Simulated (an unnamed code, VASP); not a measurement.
**Cross-check of Si24NO47 between VASP and the unnamed code**

Aim: how closely do two programs agree when they are given the same cell, functional and k mesh? The structure shown is the end of the VASP relaxation below.

Method: plane waves, with VASP 6.6.1 beside it; single point at PBEsol, in the unnamed code.

**1. Starting point**

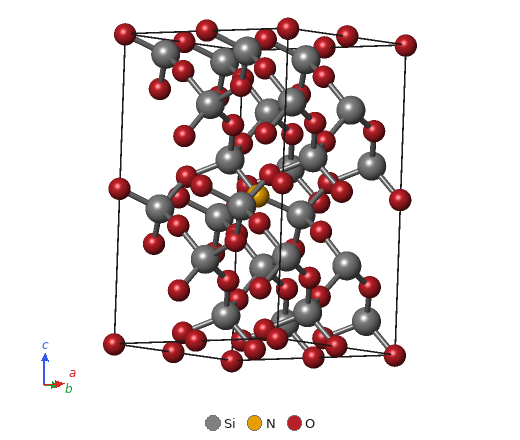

Start, viewed slightly off an axis; silicon grey, nitrogen orange, oxygen red. Bonds to atoms that aren't drawn are left out. Some periodic images of atoms are drawn too.

The cell holds 72 atoms: 24 Si, 1 N and 47 O. Its edges and angles: a = 9.894 Å, b = 9.894 Å, c = 10.894 Å, α = 90.0°, β = 90.0°, γ = 120.0°. It derives from SiO2. Nearest the centre at fractional (0.366, 0.072, 0.226): N25 at 0.15 Å, Si21 at 1.63 Å, Si1 at 1.67 Å, O69 at 2.63 Å, O33 at 2.65 Å, O59 at 2.67 Å, O53 at 2.70 Å, O67 at 2.71 Å.

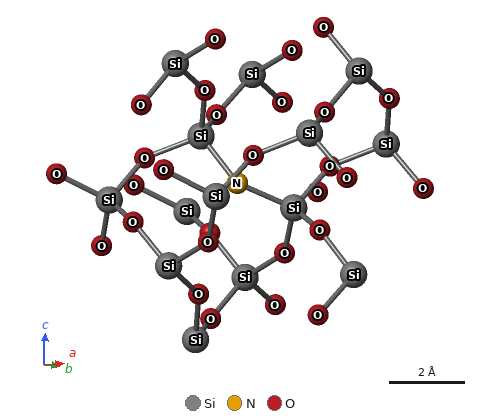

The atoms within 5 Å of the centre. Bonds to atoms that aren't drawn are left out.

**2. VASP: relaxation, PBEsol**

This run makes the geometry at which the two programs are then compared.

Lines of VASP's logs that name or quote its potential files are left out.

Input file INCAR:

```
SYSTEM = Si24NO47
PREC = Normal
ENCUT = 400
EDIFF = 1E-05
NELM = 120
ISMEAR = 0
SIGMA = 0.05
LREAL = Auto
ALGO = Fast
GGA = PS
NBANDS = 248
ISPIN = 2
MAGMOM = 0.6 0 0 0 0 0 0 0 0 0 0 0 0 0 0 0 0 0 0 0 0.6 0 0 0 0.6 0 0 0 0 0 0 0 0 0 0 0 0 0 0 0 0 0 0 0 0 0 0 0 0 0 0 0 0 0 0 0 0 0 0.6 0 0 0 0 0 0 0 0 0 0 0 0 0
LORBIT = 11
LWAVE = True
LCHARG = .TRUE.
NCORE = 8
IBRION = 2
NSW = 50
ISIF = 2
EDIFFG = -0.03
POTIM = 0.4
MAXMIX = 40
ISYM = 0
```

Input file POSCAR:

```
Si24NO47
1.0
    9.8935550676      0.0000000000      0.0000000000
   -4.9467775338      8.5680700224      0.0000000000
    0.0000000000      0.0000000000     10.8936535972
Si N O
24 1 47
Direct
    0.2350576100      0.9995374500      0.3350969900
    0.2349076400      0.0000000000      0.8333333300
    0.2349076400      0.5000000000      0.3333333300
    0.2349076400      0.5000000000      0.8333333300
    0.7349076400      0.0000000000      0.3333333300
    0.7349076400      0.0000000000      0.8333333300
    0.7349076400      0.5000000000      0.3333333300
    0.7349076400      0.5000000000      0.8333333300
    0.2650923600      0.2650923600      0.0000000000
    0.2650923600      0.2650923600      0.5000000000
    0.2650923600      0.7650923600      0.0000000000
    0.2650923600      0.7650923600      0.5000000000
    0.7650923600      0.2650923600      0.0000000000
    0.7650923600      0.2650923600      0.5000000000
    0.7650923600      0.7650923600      0.0000000000
    0.7650923600      0.7650923600      0.5000000000
    0.0000000000      0.2349076400      0.1666666700
    0.0000000000      0.2349076400      0.6666666700
    0.0000000000      0.7349076400      0.1666666700
    0.0000000000      0.7349076400      0.6666666700
    0.4966286500      0.2308117200      0.1714567100
    0.5000000000      0.2349076400      0.6666666700
    0.5000000000      0.7349076400      0.1666666700
    0.5000000000      0.7349076400      0.6666666700
    0.3679147600      0.0701163300      0.2306912500
    0.3659522300      0.0722798500      0.7256736200
    0.3659522300      0.5722798500      0.2256736200
    0.3659522300      0.5722798500      0.7256736200
    0.8659522300      0.0722798500      0.2256736200
    0.8659522300      0.0722798500      0.7256736200
    0.8659522300      0.5722798500      0.2256736200
    0.8659522300      0.5722798500      0.7256736200
    0.4271833000      0.2916222200      0.0553133700
    0.4277201500      0.2936723800      0.5590069500
    0.4277201500      0.7936723800      0.0590069500
    0.4277201500      0.7936723800      0.5590069500
    0.9277201500      0.2936723800      0.0590069500
    0.9277201500      0.2936723800      0.5590069500
    0.9277201500      0.7936723800      0.0590069500
    0.9277201500      0.7936723800      0.5590069500
    0.2101935200      0.1370032000      0.3925484600
    0.2063276200      0.1340477700      0.8923402800
    0.2063276200      0.6340477700      0.3923402800
    0.2063276200      0.6340477700      0.8923402800
    0.7063276200      0.1340477700      0.3923402800
    0.7063276200      0.1340477700      0.8923402800
    0.7063276200      0.6340477700      0.3923402800
    0.7063276200      0.6340477700      0.8923402800
    0.1340477700      0.2063276200      0.1076597200
    0.1340477700      0.2063276200      0.6076597200
    0.1340477700      0.7063276200      0.1076597200
    0.1340477700      0.7063276200      0.6076597200
    0.6347738300      0.2059562200      0.1043943700
    0.6340477700      0.2063276200      0.6076597200
    0.6340477700      0.7063276200      0.1076597200
    0.6340477700      0.7063276200      0.6076597200
    0.2936723800      0.4277201500      0.4409930500
    0.2936723800      0.4277201500      0.9409930500
    0.2952653000      0.9271872600      0.4369341100
    0.2936723800      0.9277201500      0.9409930500
    0.7936723800      0.4277201500      0.4409930500
    0.7936723800      0.4277201500      0.9409930500
    0.7936723800      0.9277201500      0.4409930500
    0.7936723800      0.9277201500      0.9409930500
    0.0722798500      0.3659522300      0.2743263800
    0.0722798500      0.3659522300      0.7743263800
    0.0718733300      0.8680052200      0.2724990800
    0.0722798500      0.8659522300      0.7743263800
    0.5738903000      0.3642842600      0.2747762000
    0.5722798500      0.3659522300      0.7743263800
    0.5722798500      0.8659522300      0.2743263800
    0.5722798500      0.8659522300      0.7743263800
```

Input file KPOINTS:

```
Automatic mesh
0
Gamma
2 2 1
0 0 0
```

Potentials, in the order of the species: Si, N and O (PBE family, release 64).

Run with:

```bash
$ mpirun -np 8 vasp_std
```

Numbers of over 12 decimals in the logs are rounded to 6 here.

The log of the run:

```text
[banner, memory and clock lines left out]
running    8 mpi-ranks, on    1 nodes
[...]
|                                                                             |
|           W    W    AA    RRRRR   N    N  II  N    N   GGGG   !!!           |
|           W    W   A  A   R    R  NN   N  II  NN   N  G    G  !!!           |
|           W    W  A    A  R    R  N N  N  II  N N  N  G       !!!           |
|           W WW W  AAAAAA  RRRRR   N  N N  II  N  N N  G  GGG   !            |
|           WW  WW  A    A  R   R   N   NN  II  N   NN  G    G                |
|           W    W  A    A  R    R  N    N  II  N    N   GGGG   !!!           |
|                                                                             |
|     For optimal performance we recommend to set                             |
|       NCORE = 2 up to number-of-cores-per-socket                            |
|     NCORE specifies how many cores store one orbital (NPAR=cpu/NCORE).      |
|     This setting can greatly improve the performance of VASP for DFT.       |
[...]
[... from here on, the cycles between the ionic steps are left out ...]
  16 F= -.59120431E+03 E0= -.59120431E+03  d E =-.247189E-02  mag=     1.0000
  17 F= -.59120438E+03 E0= -.59120438E+03  d E =-.253990E-02  mag=     1.0000
  18 F= -.59120661E+03 E0= -.59120661E+03  d E =-.222831E-02  mag=     1.0000
  19 F= -.59120701E+03 E0= -.59120701E+03  d E =-.263405E-02  mag=     1.0000
  20 F= -.59120837E+03 E0= -.59120837E+03  d E =-.135507E-02  mag=     1.0000
  21 F= -.59120848E+03 E0= -.59120848E+03  d E =-.146533E-02  mag=     1.0000
  22 F= -.59120946E+03 E0= -.59120946E+03  d E =-.982001E-03  mag=     1.0000
  23 F= -.59120992E+03 E0= -.59120992E+03  d E =-.144417E-02  mag=     1.0000
  24 F= -.59121092E+03 E0= -.59121092E+03  d E =-.994440E-03  mag=     1.0000
  25 F= -.59121102E+03 E0= -.59121102E+03  d E =-.109338E-02  mag=     1.0000
  26 F= -.59121202E+03 E0= -.59121202E+03  d E =-.100087E-02  mag=     1.0000
  27 F= -.59121226E+03 E0= -.59121226E+03  d E =-.124707E-02  mag=     1.0000
  28 F= -.59121294E+03 E0= -.59121294E+03  d E =-.673709E-03  mag=     1.0000
 trial-energy change:   -0.000674  1 .order   -0.000625   -0.001093   -0.000157
 step:   0.6256(harm=  0.6499)  dis= 0.00262  next Energy=  -591.212946 (dE=-0.684E-03)
 reached required accuracy - stopping structural energy minimisation
 writing wavefunctions
```

Hardware: 8 MPI ranks of AMD EPYC 7R13 (Zen 3), shared host.

Parts of OUTCAR (step 2):

```text
  FREE ENERGIE OF THE ION-ELECTRON SYSTEM (eV)
  ---------------------------------------------------
  free  energy   TOTEN  =      -591.2129361472 eV

  energy  without entropy=     -591.2129361472  energy(sigma->0) =     -591.21293615

 reached required accuracy - stopping structural energy minimisation

 magnetization (x)
# of ion       s       p       d       tot
------------------------------------------
    1       -0.004  -0.005   0.000  -0.009
    2       -0.000  -0.000   0.000  -0.000
    3       -0.000  -0.000   0.000  -0.000
    4        0.000   0.000   0.000   0.000
    5       -0.000  -0.000   0.000  -0.000
    6       -0.000   0.000   0.000   0.000
    7       -0.000  -0.000   0.000  -0.000
    8        0.000   0.000   0.000   0.000
    9       -0.000  -0.000   0.000  -0.000
   10        0.000   0.000   0.000   0.000
   11       -0.000  -0.000   0.000  -0.000
   12       -0.000   0.000   0.000   0.000
   13        0.000   0.000   0.000   0.000
[...]
--------------------------------------------------
tot          0.011   0.641   0.000   0.652

[... 2 further parts left out ...]
[key lines of the parts left out:]
E-fermi :   2.0550
```

(Part 1 of 2 ends here.)

[Lines on the potential files, build, host, timing and source positions are cut from VASP's logs without a mark.]

[Logs are printed without paths, hosts, clocks, repeated set-up lines and the standing remarks that a program may print on its own settings, such as how far it seeks lower states.]

[Hosts, paths, dates, database ids (printed as entryN), source tags and the programs' standing remarks are cut or masked in the printed files.]
